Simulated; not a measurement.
# Migration path: V_In in In₂O₃

An In vacancy in In₂O₃ (R3̄c), in a supercell of 80 atoms with charge −3. A path for an In atom between two relaxed sites was found by the nudged elastic band method with five images, the highest of which climbs to the saddle (PBEsol). Points are images; the line only guides the eye.

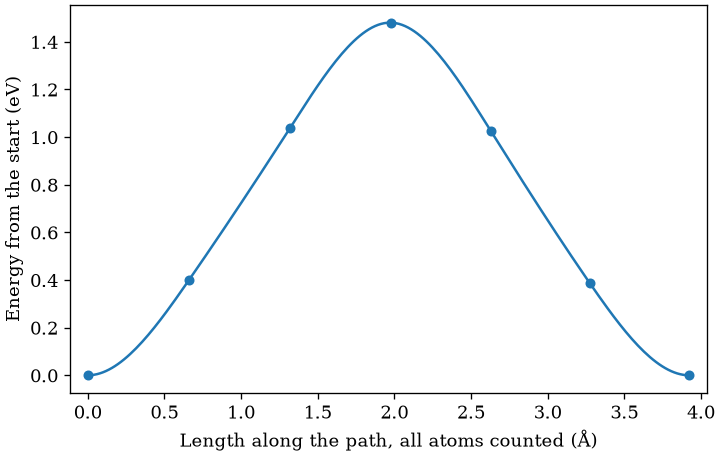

The barrier is 1.48 eV, the same both ways to within 0.01 eV. At the highest image the moving In atom is 1.93 Å from its nearest neighbour, an O atom, against 2.05 Å at the start. With an assumed attempt frequency of 10¹³ per second, that means practically no hops at 300 K. Charged cells stand in a uniform background.

Unless a measurement is named, the values are calculated.

Measured cost: 21 s on 1 × NVIDIA GB200 (shared by up to 2 runs) with 32 threads of Arm Neoverse V2, shared host (nudged elastic band, PBEsol, In31O48, 79 atoms, charge -3, k-mesh 1×1×1, cutoff 420 eV).
